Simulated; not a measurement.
The structure in question:

```yaml
crystal:
  lattice:
    - [3.28285, 0.00000, 0.00000]
    - [-1.64142, 2.84303, 0.00000]
    - [0.00000, 0.00000, 5.15501]
  atoms:
    - { symbol: Zr, position: [0.66667, 0.33333, 0.50000] }
    - { symbol: Sc, position: [0.00000, 0.00000, 0.00000] }
```

Q: Before looking at a picture, describe the arrangement of atoms.

A: Composition: ZrSc. The symmetry is that of P-6m2 (No. 187), on a primitive hexagonal lattice. There are 2 atoms in the cell: 1 Zr, 1 Sc. The neighbours of Zr are six Zr and six Sc in an anticuboctahedral arrangement (3.28 Å to Zr, 3.20 Å to Sc). About every Sc there are six Zr and six Sc in an anticuboctahedral arrangement (3.20 Å to Zr, 3.28 Å to Sc). The bonds build a three-dimensional framework.

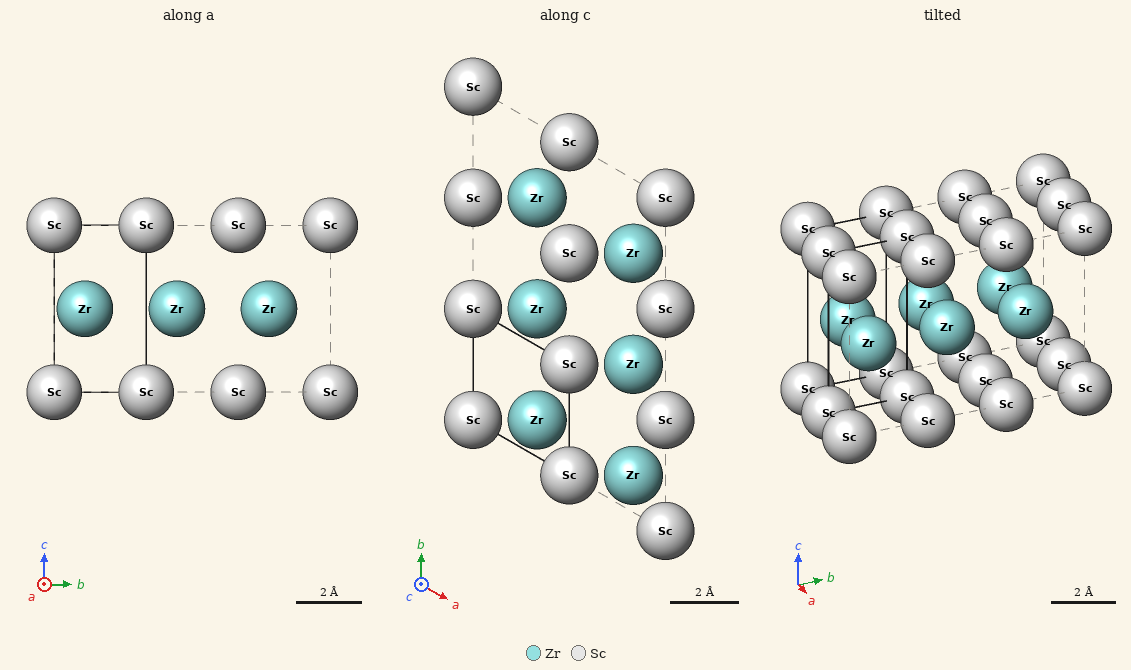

We look at a spheres-only model of the crystal along the a axis, along the c axis and slightly off an axis. Shown are 2×3×1 repeats of the conventional unit cell, one of them outlined in solid lines.

The cell started as a structure listed in the Materials Project. Earlier steps of the study may have refined or changed the cell and positions. It went into a calculation with the program.

The run behind this (2 atoms in its input) needed 57 s of wall time on one thread of AMD EPYC 9R45 (Zen 5), with a peak memory of 0.67 GiB. Launch command: `dft run input.yaml --threads 1 --pin off --max-ram 3072MiB --backend cpu --events-out ev --progress --plain --runs-dir out`. The host was shared with other jobs. The program was a development build.
